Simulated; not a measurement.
## Cs2HgSe2 (Pbam): G0W0 against the exchange fraction of its start

Wanted: the sensitivity of G0W0 for Cs2HgSe2 (Pbam) to the exact-exchange fraction.

Method: G0W0 on a series of starts, plane waves, PAW.

## (1) The structure

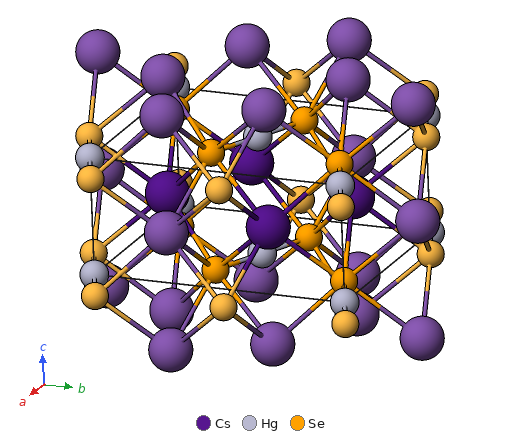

The cell as given, slightly off an axis (caesium purple, mercury light grey, selenium orange). Some periodic images of atoms are drawn too.

The cell and positions come from the Crystallography Open Database and are kept as given unless a step says otherwise. Spin-orbit coupling is left out unless a step names it.

## (2) Start PBE

G0W0 replaces the xc potential by the self-energy, built once from these orbitals. Only a window of levels is corrected, while the sums run over the empty bands that the input names. This step takes PAW set soft_1 files.

This step: G0W0 on PBE, plane waves, PAW; PAW set soft_1.

Input file input.yaml:

```yaml
crystal:
  lattice:
    - [8.1849, 0.0, 0.0]
    - [0.0, 10.3302, 0.0]
    - [0.0, 0.0, 4.7112]
  atoms:
    - { symbol: Cs, position: [0.39222, 0.83311, 0.5] }
    - { symbol: Cs, position: [0.60778, 0.16689, 0.5] }
    - { symbol: Cs, position: [0.89222, 0.66689, 0.5] }
    - { symbol: Cs, position: [0.10778, 0.33311, 0.5] }
    - { symbol: Hg, position: [0.5, 0.5, 0.0] }
    - { symbol: Hg, position: [0.0, 0.0, 0.0] }
    - { symbol: Se, position: [0.23025, 0.59445, 0.0] }
    - { symbol: Se, position: [0.76975, 0.40555, 0.0] }
    - { symbol: Se, position: [0.73025, 0.90555, 0.0] }
    - { symbol: Se, position: [0.26975, 0.09445, 0.0] }
kpoints:
  mp_grid: { grid: [2, 2, 4] }
hamiltonian:
  xc: pbe
  pseudopotentials: { kind: paw, paw: { folder: soft_1 } }
scf:
  occupations: { method: fixed }
gw:
  n_empty_bands: 1043
  ecut_chi: 110.0
  qp_bands: [v3, c3]
  qp_kpoints: band_edges
  screening: { model: contour_deformation }
```

Run with:

```sh
> dft run input.yaml --threads 2 --pin off --max-ram 92160MiB --backend cuda --events-out ev --progress --plain --runs-dir out --devices 1 --max-vram 13GiB
```

Numbers of over 12 decimals in the logs are rounded to 6 here.

Output:

```text
GPUs: using 1 of 1 available (devices: 1).
Engine: dft, x86_64-unknown-linux-gnu
Pseudopotentials: kind: paw
Pseudopotential: Cs, paw, valence charge 9, recommended cutoff 420 eV (normal), soft_1/Cs.paw
Pseudopotential: Hg, paw, valence charge 20, recommended cutoff 420 eV (normal), soft_1/Hg.paw
Pseudopotential: Se, paw, valence charge 16, recommended cutoff 420 eV (normal), soft_1/Se.paw
Functional definition: PBE
  parameter kappa = 0.804
  parameter beta = 0.066725
  exchange = pbe_x(kappa = kappa, mu = beta*pi^2/3)
  correlation = pbe_c(beta = beta)
device memory: the entry about to start is reckoned to put 3.6 GiB on a device that reports 26.4 GiB free (of which the cap on the GPU budget leaves the run 13.0 GiB)
GPU FFT provider: cuFFT
GPU libraries: cuBLAS 13.8.2, cuFFT 12.4.0, cuSOLVER 12.3.4
Crystal: 10 atoms, lattice volume = 398.340 Å³
Basis set: ecut = 420 eV, 7743 PW (Γ)
Bands: 84, of which v1, the nominal top of the filled ones, is band 70 counted from 1 (69 counted from 0)
Symmetry: 8 space group operations
Space group: Pbam (ITA 55), of the structure as read, at distance tolerance 7.4e-5 Å
k-points: 12 of 16
Non-local potential: Cs, projectors of the file, l = 0: 3, l = 1: 2, l = 2: 2, l = 3: 2
Non-local potential: Hg, projectors of the file, l = 0: 3, l = 1: 2, l = 2: 2, l = 3: 1
Non-local potential: Se, projectors of the file, l = 0: 2, l = 1: 2, l = 2: 3, l = 3: 1
PAW form: soft (Blöchl's): semilocal exchange-correlation on the pseudo side does not see the compensation charge
PAW one-centre angular grid: Cs, 194 points (default); XC on 64 Gauss nodes
PAW one-centre angular grid: Hg, 590 points (default); XC on 64 Gauss nodes
PAW one-centre angular grid: Se, 590 points (default); XC on 64 Gauss nodes
Initial density: superposition of atomic densities (chi_scale 0.1, normalization cell, long waves kept (reshape's long-wave potential 0.00 eV rms))
Initial wavefunctions: pseudopotential atomic-orbital guess
GPU buffer pool allocated for 138240 grid points (all kernels)
GPU transforms: local potential and band sums: pruned to the plane-wave sphere, on 60×72×32
Functional: x = pbe(κ = 0.804, μ = 0.219515), c = pbe(β = 0.066725)
SCF iter   1: F=—  HF=-72205.750035 eV  |F-HF|=—  |Δ(HF+E_count)|=         —  Δρ=4.04e-2  dr2=1.64e1  ethr=3.10e-3  ⟨swp⟩=4.7  Hψ=3071  notcnv=0  defer=118
preconditioner: auto → Resta (q_TF=auto, 2.292 Å⁻¹)  ε∞=3.9  [insulator: Δε(μ)=1.864 eV  Ē_g=9.449 eV  n_scr=76 (ndim 8)  ℏωp=16.2 eV  f_vac=0.021  ε∞_Penn≈3.9]
SCF iter   2: F=—  HF=-72201.213053 eV  |F-HF|=—  |Δ(HF+E_count)|=    4.54e0  Δρ=1.74e-2  dr2=2.92e0  ethr=3.10e-3  ⟨swp⟩=3.2  Hψ=1883  notcnv=0  defer=126
SCF iter   3: F=—  HF=-72200.053841 eV  |F-HF|=—  |Δ(HF+E_count)|=    1.16e0  Δρ=5.83e-3  dr2=3.45e-1  ethr=2.09e-3  ⟨swp⟩=4.0  Hψ=2031  notcnv=0  defer=132
SCF iter   4: F=—  HF=-72199.935773 eV  |F-HF|=—  |Δ(HF+E_count)|=   1.18e-1  Δρ=2.07e-3  dr2=3.85e-2  ethr=2.46e-4  ⟨swp⟩=3.2  Hψ=1784  notcnv=0  defer=142
SCF iter   5: F=—  HF=-72199.936390 eV  |F-HF|=—  |Δ(HF+E_count)|=   6.16e-4  Δρ=9.18e-4  dr2=5.57e-3  ethr=2.75e-5  ⟨swp⟩=3.0  Hψ=1954  notcnv=0  defer=144
SCF iter   6: F=—  HF=-72199.937847 eV  |F-HF|=—  |Δ(HF+E_count)|=   1.46e-3  Δρ=3.63e-4  dr2=7.47e-4  ethr=3.98e-6  ⟨swp⟩=2.0  Hψ=1668  notcnv=0  defer=144
SCF iter   7: F=—  HF=-72199.938634 eV  |F-HF|=—  |Δ(HF+E_count)|=   7.87e-4  Δρ=9.72e-5  dr2=4.42e-5  ethr=5.34e-7  ⟨swp⟩=3.0  Hψ=1739  notcnv=0  defer=144
SCF iter   8: F=—  HF=-72199.938715 eV  |F-HF|=—  |Δ(HF+E_count)|=   8.13e-5  Δρ=2.17e-5  dr2=3.57e-6  ethr=3.16e-8  ⟨swp⟩=2.0  Hψ=1405  notcnv=0  defer=140
SCF iter   9: F=—  HF=-72199.938719 eV  |F-HF|=—  |Δ(HF+E_count)|=   3.99e-6  Δρ=8.37e-6  dr2=3.43e-7  ethr=2.55e-9  ⟨swp⟩=2.0  Hψ=1346  notcnv=0  defer=142
SCF iter  10: F=-72199.938719 eV  HF=-72199.938719 eV  |F-HF|=1.47e-8  |Δ(HF+E_count)|=   3.09e-7  Δρ=1.38e-6  dr2=1.56e-8  ethr=7.14e-11  ⟨swp⟩=14.5  Hψ=4899  notcnv=0
SCF 1 converged in 10 iterations: F = -72199.938719 eV  dr2 = 1.56e-8
[...]
device memory: the entry about to start is reckoned to put 4.1 GiB (of the 4.3 GiB reckoned in all, the device holds 0.2 GiB already) on a device that reports 18.2 GiB free (of which the cap on the GPU budget leaves the run 12.8 GiB)
NSCF: frozen V_eff on 12 k-points
[...]
device memory: the entry about to start is reckoned to put 8.1 GiB on a device that reports 17.6 GiB free (of which the cap on the GPU budget leaves the run 13.0 GiB)
NSCF: frozen V_eff on 12 k-points
G₀W₀ screening: q 1/12
[... further progress lines ...]
SCF converged after 10 iterations
Free energy (F): -72199.938719 eV
Harris-Foulkes:  -72199.938719 eV  (|F-HF|=1.47e-8)
Internal energy: -72199.938719 eV  (E = F + TS)
E sigma→0 (E₀):  -72199.938719 eV
Fermi energy:    5.173163 eV
--- Per-component energies (eV) ---
  E_band       = -2932.076774
  E_kinetic    = 2174.522746
  E_local      = -22303.505315  (includes V_loc(G=0)·N_el)
  E_nonlocal   = -1162.171589
  E_hartree    = 10734.170252
  E_xc         = -1484.029521
  E_vxc        = -1417.140791  (∫ρ·V_xc dr)
  E_paw        = -48675.765348  (= ΣΔE_a)
  E_vpaw       = -1692.122606  (= ΣTr[D̂ρ^β])
  E_aug_tail   = -0.000543  (compensation charges beyond the density's cutoff)
  E_ewald      = -11483.159401
  E_smearing   = -0.000000  (= −TS)
  E_closure    = -0.000000  (closes the sum)
  Σ components = -72199.938719   (vs F -72199.938719, Δ=0.00e0)
--- Band table (eV; the first three rows and the last of 12) ---
  k-point 0: bands = [... 66 lower, 4.8315, 4.9859, 5.1111, 5.1461, 7.1768, 8.0338, 8.2945, 8.8750, ... 10 higher]
  k-point 1: bands = [... 66 lower, 4.6053, 4.7043, 4.8464, 4.8545, 7.5854, 8.0473, 8.1582, 8.8896, ... 10 higher]
  k-point 2: bands = [... 66 lower, 4.4693, 4.5926, 4.6310, 4.8666, 7.9747, 8.0084, 8.0294, 8.1734, ... 10 higher]
  k-point 11: bands = [... 66 lower, 4.4959, 4.4959, 5.0727, 5.0727, 7.5731, 7.5731, 8.3470, 8.3470, ... 10 higher]
--- G₀W₀: contour deformation, 7 samples at zero and on the imaginary axis and 1 off it, 16 q-points, 1043 empty bands' worth ---
  eigenvalues of the whole cell's RPA ε∞ on this k-mesh (on a slab, of 1 + 4πα/V) = 3.3175, 3.6068, 4.5780; static W/v taken at q = 0 is 0.257078
  bands read: the sum over 1113 bands ends inside a degenerate multiplet in 9 slots, whose members it reads at an even weight; the widest, k=3: bands 1113 to 1114 (counted from 1) at 1/2 each
  gw.qp_kpoints: band_edges: 12 of 12 stored k-points solved, in 1 pass; an edge of the gap read off the rows below is read off those points alone
    ik  band        ε_KS         Σx   Σc(E_QP)       V_xc       Z   E_QP_lin       E_QP  E_QP is
     0    68      4.9859   -17.5731     2.0308   -14.5485  0.7510     3.9668     3.9921  root
     0    69      5.1111   -17.4270     1.9878   -14.4541  0.7519     4.1021     4.1260  root
     0    70      5.1461   -17.5869     1.9945   -14.6060  0.7524     4.1359     4.1597  root
     0    71      7.1768    -9.4146    -2.9887   -12.8669  0.8032     7.6431     7.6404  root
     0    72      8.0338    -5.1090    -3.1682    -8.5557  0.8093     8.3134     8.3123  root
     0    73      8.2945   -10.6045    -3.3280   -14.5849  0.7858     8.9544     8.9469  root
     1    68      4.7043   -17.0712     2.0862   -13.9830  0.7466     3.6736     3.7024  root
     1    69      4.8464   -17.2206     2.0480   -14.1659  0.7503     3.8123     3.8397  root
     1    70      4.8545   -17.2376     2.0308   -14.2029  0.7510     3.8237     3.8506  root
     1    71      7.5854    -9.8664    -3.0505   -13.4341  0.7959     8.1063     8.1026  root
     1    72      8.0473    -8.2845    -3.2457   -12.0397  0.7972     8.5609     8.5567  root
     1    73      8.1582    -5.5259    -3.1328    -8.9439  0.8066     8.4445     8.4433  root
     2    68      4.5926   -17.0251     2.1263   -13.8755  0.7470     3.5379     3.5693  root
     2    69      4.6310   -17.2095     2.1274   -14.0548  0.7481     3.5727     3.6036  root
[...]
11    69      5.0727   -17.5896     1.9920   -14.6114  0.7524     4.0622     4.0866  root
    11    70      5.0727   -17.5896     1.9920   -14.6114  0.7524     4.0622     4.0866  root
    11    71      7.5731    -5.0437    -3.0504    -8.3459  0.8118     7.8258     7.8249  root
    11    72      7.5731    -5.0437    -3.0504    -8.3459  0.8118     7.8258     7.8249  root
    11    73      8.3470   -10.3413    -3.3903   -14.4101  0.7872     9.0338     9.0255  root
```

Wall time 5.4 min (1 × NVIDIA H100 80GB HBM3 (shared by 6 runs) with 2 threads of AMD EPYC 7R13 (Zen 3), shared host); peak memory 5.2 GiB.

Reading the cycles: dr2 is the Hartree energy of the density residual (eV), the measure of convergence; HF is the Harris–Foulkes estimate of the energy, which meets the free energy F at convergence.

Numbers from this step:

```yaml
bands_summed: 1113
rpa_eps_infinity_on_this_mesh_eigenvalues: 3.318, 3.607, 4.578
plane_waves_in_the_screening_matrix: 1017
q_points_in_the_mesh: 16
g0w0_gap_on_the_mesh: 3.446 eV
k_of_the_valence_top: -0.5, 0, 0
k_of_the_conduction_bottom: 0, 0, 0
starting_gap_on_the_mesh: 2.004 eV
z_at_the_valence_top: 0.7532
z_at_the_conduction_bottom: 0.8032
least_direct_g0w0_gap_on_the_computed_points: 3.481 eV
```

The gap on the mesh goes from 2.00 eV to 3.45 eV, a correction of +1.44 eV. Between the two edge states, bare exchange in place of the xc potential would open the gap by 6.40 eV, and correlation takes back 4.96 eV.

## (3) Start PBE with 30 % screened exact exchange

The share of exact exchange in the start is moved, to follow start and result together. These starts are built on PBE, whatever the semilocal base run was.

This step: G0W0 on PBE with a share 0.3 of screened exact exchange (omega 0.2078 1/A), plane waves, PAW; PAW set soft_1.

Changes to input.yaml since step 2:

```diff
@@ -19,3 +19,6 @@
 hamiltonian:
-  xc: pbe
+  xc:
+    exchange: pbe
+    correlation: pbe
+    exx: { coeff: 0.3, omega: 0.2078 }
   pseudopotentials: { kind: paw, paw: { folder: soft_1 } }
```

Output:

```text
GPUs: using 1 of 1 available (devices: 1).
[...]
davidson cushion auto → on  (no smearing: the cushion is to keep the highest requested band from converging to the state above it; pin scf.eigensolver.cushion to override)
[...]
GPU FFT provider: cuFFT
GPU libraries: cuBLAS 13.8.2, cuFFT 12.4.0, cuSOLVER 12.3.4
Crystal: 10 atoms, lattice volume = 398.340 Å³
Basis set: ecut = 420 eV, 7743 PW (Γ)
Bands: 84, of which v1, the nominal top of the filled ones, is band 70 counted from 1 (69 counted from 0)
Symmetry: 8 space group operations
[...]
k-points: 12 of 16
[...]
GPU buffer pool allocated for 138240 grid points (all kernels)
[...]
SCF iter   1: F=—  HF=-72205.548374 eV  |F-HF|=—  |Δ(HF+E_count)|=         —  Δρ=4.06e-2  dr2=1.64e1  ethr=1.00e-1  ⟨swp⟩=9.3  Hψ=3258  notcnv=0
[...]
0    68      4.2172   -17.5413     1.7138   -15.3158  0.7907     3.7017     3.7056  root
     0    69      4.3663   -17.3997     1.6807   -15.2060  0.7910     3.8496     3.8533  root
     0    70      4.3979   -17.5259     1.6844   -15.3305  0.7913     3.8832     3.8869  root
     0    71      7.5040    -8.7391    -2.8940   -12.0225  0.8355     7.8948     7.8935  root
     0    72      8.2897    -4.8326    -2.9992    -8.0504  0.8399     8.5089     8.5084  root
     0    73      8.7567    -9.8832    -3.1496   -13.5401  0.8224     9.2668     9.2640  root
     1    68      3.9247   -17.0893     1.7553   -14.8109  0.7876     3.3973     3.4017  root
     1    69      4.0743   -17.2234     1.7263   -14.9713  0.7900     3.5444     3.5486  root
[...]
11    70      4.3193   -17.5453     1.6854   -15.3469  0.7917     3.8025     3.8063  root
    11    71      7.7838    -4.7203    -2.9009    -7.8251  0.8422     7.9881     7.9876  root
    11    72      7.7838    -4.7203    -2.9009    -7.8251  0.8422     7.9881     7.9876  root
    11    73      8.8354    -9.6760    -3.2050   -13.4018  0.8234     9.3591     9.3562  root
[key lines of the parts left out:]
Free energy (F): -72239.212429 eV
Fermi energy:    4.431819 eV
```

Run time: 11 min. Hardware: 1 × NVIDIA H100 80GB HBM3 (shared by 6 runs) with 2 threads; peak memory 5.6 GiB.

Numbers from this step:

- bands summed: 1113
- RPA ε∞ on this mesh (eigenvalues): 2.813, 3.019, 3.741
- plane waves in the screening matrix: 1017
- q-points in the mesh: 16
- G0W0 gap on the mesh: 3.968 eV
- k of the valence top: -0.5, 0, 0
- k of the conduction bottom: 0, 0, 0
- starting gap on the mesh: 3.072 eV
- Z at the valence top: 0.7920
- Z at the conduction bottom: 0.8355
- least direct G0W0 gap on the computed points: 4.007 eV

Against the run with 2×2×4 mesh, 1043 empty bands, screening to 110 eV, PAW set soft_1 files on PBE, the gap moves by +0.52 eV, while the start moved by +1.07 eV.

## (4) Start PBE with 35 % screened exact exchange

This step: G0W0 on PBE with a share 0.35 of screened exact exchange (omega 0.2078 1/A), plane waves, PAW; PAW set soft_1.

Changes to input.yaml since step 3:

```diff
@@ -22,3 +22,3 @@
     correlation: pbe
-    exx: { coeff: 0.3, omega: 0.2078 }
+    exx: { coeff: 0.35, omega: 0.2078 }
   pseudopotentials: { kind: paw, paw: { folder: soft_1 } }
```

Output:

```text
GPUs: using 1 of 1 available (devices: 1).
[...]
GPU FFT provider: cuFFT
GPU libraries: cuBLAS 13.8.2, cuFFT 12.4.0, cuSOLVER 12.3.4
Crystal: 10 atoms, lattice volume = 398.340 Å³
Basis set: ecut = 420 eV, 7743 PW (Γ)
Bands: 84, of which v1, the nominal top of the filled ones, is band 70 counted from 1 (69 counted from 0)
Symmetry: 8 space group operations
[...]
k-points: 12 of 16
[...]
1    68      3.7900   -17.0912     1.7080   -14.9536  0.7934     3.3576     3.3603  root
     1    69      3.9409   -17.2230     1.6801   -15.1102  0.7956     3.5057     3.5083  root
[...]
11    70      4.1885   -17.5380     1.6410   -15.4756  0.7972     3.7647     3.7670  root
    11    71      7.8203    -4.6695    -2.8765    -7.7390  0.8465     8.0137     8.0133  root
    11    72      7.8203    -4.6695    -2.8765    -7.7390  0.8465     8.0137     8.0133  root
    11    73      8.9183    -9.5664    -3.1758   -13.2303  0.8284     9.4089     9.4065  root
[key lines of the parts left out:]
Free energy (F): -72245.837608 eV
Fermi energy:    4.303215 eV
```

Elapsed: 11 min, on 1 × NVIDIA H100 80GB HBM3 (shared by 6 runs) with 2 threads; peak memory 5.6 GiB.

Numbers from this step:

```yaml
bands_summed: 1113
rpa_eps_infinity_on_this_mesh_eigenvalues: 2.751, 2.946, 3.634
plane_waves_in_the_screening_matrix: 1017
g0w0_gap_on_the_mesh: 4.045 eV
k_of_the_valence_top: -0.5, 0, 0
k_of_the_conduction_bottom: 0, 0, 0
starting_gap_on_the_mesh: 3.258 eV
least_direct_g0w0_gap_on_the_computed_points: 4.084 eV
```

Against the run with 2×2×4 mesh, 1043 empty bands, screening to 110 eV, PAW set soft_1 files on PBE with 30 % screened exact exchange, the gap moves by +0.08 eV, while the start moved by +0.19 eV.

[end of part 1 of 2]

[Paths, hosts, dates, memory and timing lines, banners, echoed tables and standing remarks are left out of the program output.]

[Logs are printed without paths, hosts, clocks, repeated set-up lines and the standing remarks that a program may print on its own settings, such as how far it seeks lower states.]

[Runs of the session that timed out or met a known fault of the program may be left out.]

[Cells called generated may have been cut or substituted from an entry of the Crystallography Open Database or the Materials Project.]

[Hosts, paths, dates, database ids (printed as entryN), source tags and the programs' standing remarks are cut or masked in the printed files.]
